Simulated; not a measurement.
## C2H2OS: single-point calculation

- system: C2H2OS
- method: RHF-CCSD(T), frozen core/def2-TZVPP

The geometry comes from this level: PBE0-D4/def2-TZVP.

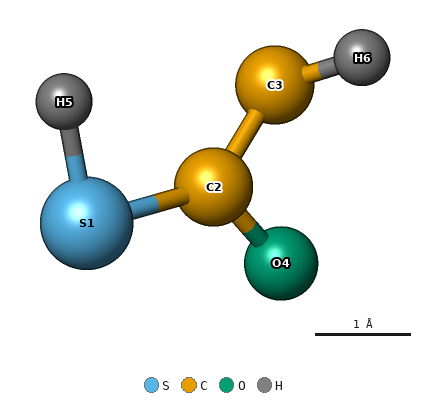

Figure 1. The structure as given in the input (ball-and-stick view, seen at a tilt; atoms are numbered from 1 in the order of the input).

Input
```yaml
crystal:
  periodic: [false, false, false]
  atoms:
    - {symbol: S, position_ang: [-2.003523, -1.423775, -0.270101]}
    - {symbol: C, position_ang: [-0.501184, -0.611331, -0.050069]}
    - {symbol: C, position_ang: [0.019052, 0.637696, 0.202482]}
    - {symbol: O, position_ang: [0.644071, -1.082333, -0.235997]}
    - {symbol: H, position_ang: [-2.740968, -0.365106, 0.106852]}
    - {symbol: H, position_ang: [0.322771, 0.783154, 1.243248]}
basis:
  gaussian: {orbitals: def2-TZVPP}
correlation: {method: ccsd_t}
```

Hardware: 2 threads of Arm Neoverse V1, 95 GiB of memory available, shared host.

Command:
```bash
dft run in.yaml --threads 2 --pin off --events-out ev --progress --plain --max-ram 4352MiB
```

Output
```
Functional definition: HF
  name "HF"
  cite "Fock, Z. Phys. 61, 126 (1930) doi:10.1007/BF01340294"
  parent pbe
  exchange = exact_x
  correlation = 0
990 factors; integrals over basis functions are off by at most 1.1e-3 eV
mean field evaluation 1: about -14941.6282 eV, gradient 3.4e1 eV
mean field evaluation 2: about -14941.8862 eV, gradient 3.4e1 eV
mean field evaluation 4: about -14944.6637 eV, gradient 5.4e0 eV
mean field evaluation 8: about -14944.7955 eV, gradient 7.8e-1 eV
mean field evaluation 16: about -14944.8050 eV, gradient 2.3e-6 eV
mean field evaluation 32: about -14931.4708 eV, gradient 4.9e1 eV
mean field -14944.80503752 eV, -549.2114551761 hartree, gradient 2.6e-6 eV, S^2 0.000000; 1 other end points of the search recorded, 0 dependent functions left out; unrestricted orbitals would lower it
8 core orbitals not correlated: weight in the atoms' cores, before any rotation towards them, 1.000 or more for the frozen orbitals, at most 0.000 for the correlated occupied ones
reference -14944.80503752 eV, -549.2114551761 hartree; 11, 11 occupied and 144, 144 virtual orbitals, 990 factors
second order -19.26114746 eV of doubles, -0.00000000 eV of singles
cycle   1  -19.04366262 eV  change    2.2e-1 eV  update   1.6e-1
cycle   2  -19.71883249 eV  change   -6.8e-1 eV  update   6.7e-2
cycle   3  -19.95592322 eV  change   -2.4e-1 eV  update   3.8e-2
cycle   4  -19.95517626 eV  change    7.5e-4 eV  update   1.6e-2
cycle   5  -19.94197835 eV  change    1.3e-2 eV  update   8.1e-3
cycle   6  -19.95048174 eV  change   -8.5e-3 eV  update   4.0e-3
cycle   7  -19.94926491 eV  change    1.2e-3 eV  update   2.0e-3
cycle   8  -19.95013587 eV  change   -8.7e-4 eV  update   8.8e-4
cycle   9  -19.95074143 eV  change   -6.1e-4 eV  update   4.3e-4
cycle  10  -19.95041102 eV  change    3.3e-4 eV  update   2.2e-4
cycle  11  -19.95040008 eV  change    1.1e-5 eV  update   1.3e-4
cycle  12  -19.95047982 eV  change   -8.0e-5 eV  update   7.3e-5
cycle  13  -19.95048585 eV  change   -6.0e-6 eV  update   3.7e-5
cycle  14  -19.95051850 eV  change   -3.3e-5 eV  update   1.8e-5
cycle  15  -19.95049199 eV  change    2.7e-5 eV  update   7.6e-6
```

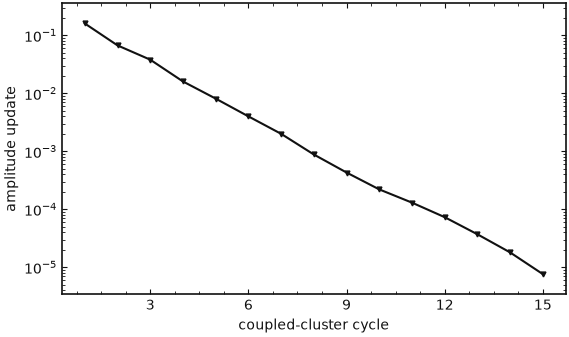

Figure 2. Convergence of the coupled-cluster equations: amplitude update against the coupled-cluster cycle. The residual falls at every step.

```
perturbative correction -1.10855387 eV, -0.0407386034 hartree
Total energy: -14965.86408338 eV, -549.9853608374 hartree
```

Key numbers

```csv
quantity,value
outcome,converged
total energy,−14965.8641 eV
mean-field energy,−14944.8050 eV
CCSD correlation,−19.9505 eV
(T) correction,−1.1086 eV
T1 diagnostic,0.029
SCF solution under orbital rotations,stable within restricted orbitals
wall time,40 s (CPU time 78 s)
peak memory,1.3 GiB
```
